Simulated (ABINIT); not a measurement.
# Phonon dispersion of Re

Re (space group Fm3̄m, No. 225), with a = 3.858 Å. The phonons were computed with LDA in ABINIT by density-functional perturbation theory on 4 × 4 × 4 wavevectors (a plane-wave cutoff of 816 eV and 16 × 16 × 16 k-points), at the computed lattice constants. The density of states is smoothed a little.

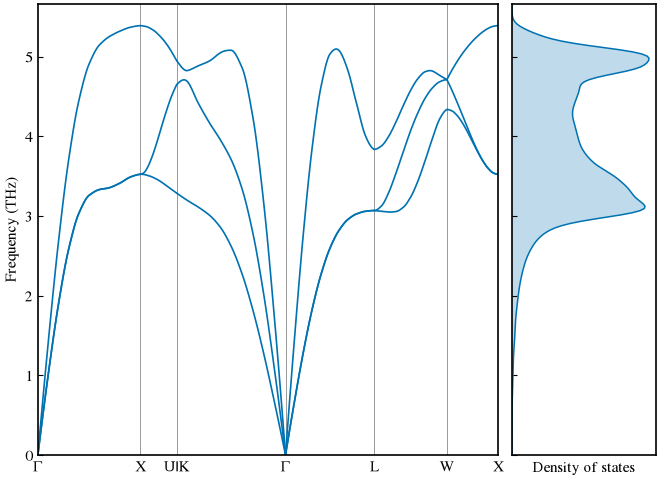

## Questions

1. What is the highest frequency on the path, in THz and in meV?
2. How many atoms does the primitive cell hold, judging by the number of branches?
3. Which of the acoustic branches coincide along a line from Γ?
4. What do the slopes of the acoustic branches at Γ tell?

## Answers

1. 5.39 THz, which is 22.3 meV.
2. One: there are 3 branches, three for each atom.
3. Along Γ–X, for example, the two lowest branches coincide: they are the transverse acoustic pair, which reaches 3.52 THz at X.
4. The slopes of the acoustic branches next to Γ give speeds of sound towards X of 3.9 km/s for the two transverse waves and 5.4 km/s for the longitudinal one.

Re normally takes another structure (P6₃/mmc).

The underlying crystal structure is not the ambient form of Re, or its cell was measured under non-ambient conditions.

Wall times in the study that this comes from, which may hold more runs than are used here (ABINIT, LDA, Re, 1 atom, k-mesh 16×16×16, cutoff 30 Ha), on shared hosts:

| run | q-mesh | hardware | wall time |
| --- | --- | --- | --- |
| single point | – | 8 MPI ranks of AMD EPYC 7R43 (Zen 3) | 8.8 s |
| phonons by linear response | 4×4×4 | 8 MPI ranks of AMD EPYC 7R43 (Zen 3) | 33 min |
| phonon dispersion | 4×4×4 | 1 thread of AMD EPYC 7R43 (Zen 3) | 0.77 s |

Each time is that of one step. Some steps read the files of earlier runs, which need not all be listed here.
